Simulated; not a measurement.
# The band structure of KTaO₃

KTaO₃ (space group Pm3̄m, No. 221), a = 3.985 Å. The bands below were computed with PBEsol (a plane-wave cutoff of 420 eV and 6 × 6 × 6 k-points). Dots are the computed points. Zero is the top of the valence band.

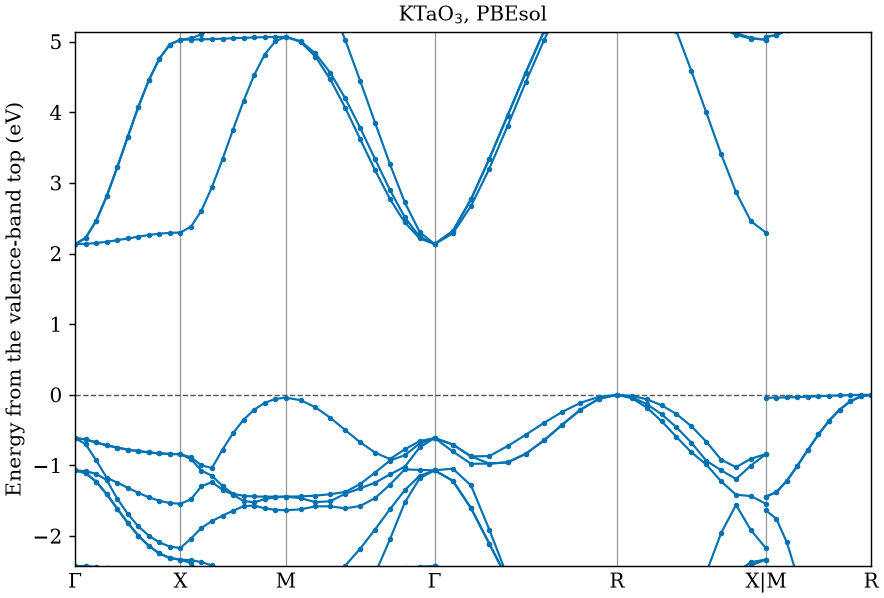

On the lines shown, the highest filled state is at R, the lowest empty one at Γ. The gap between them is 2.13 eV and indirect; the smallest vertical gap is 2.75 eV, at Γ. PBEsol as a rule gives too small a gap, so the measured one is probably larger. No spin–orbit coupling is included, which for Ta changes the bands noticeably.

The run (SCF, optical response and bands, PBEsol, KTaO3, 5 atoms, k-mesh 6×6×6, cutoff 420 eV, dense mesh 8×8×8) took 5.8 s on 4 threads of AMD EPYC 9R45 (Zen 5), shared host.
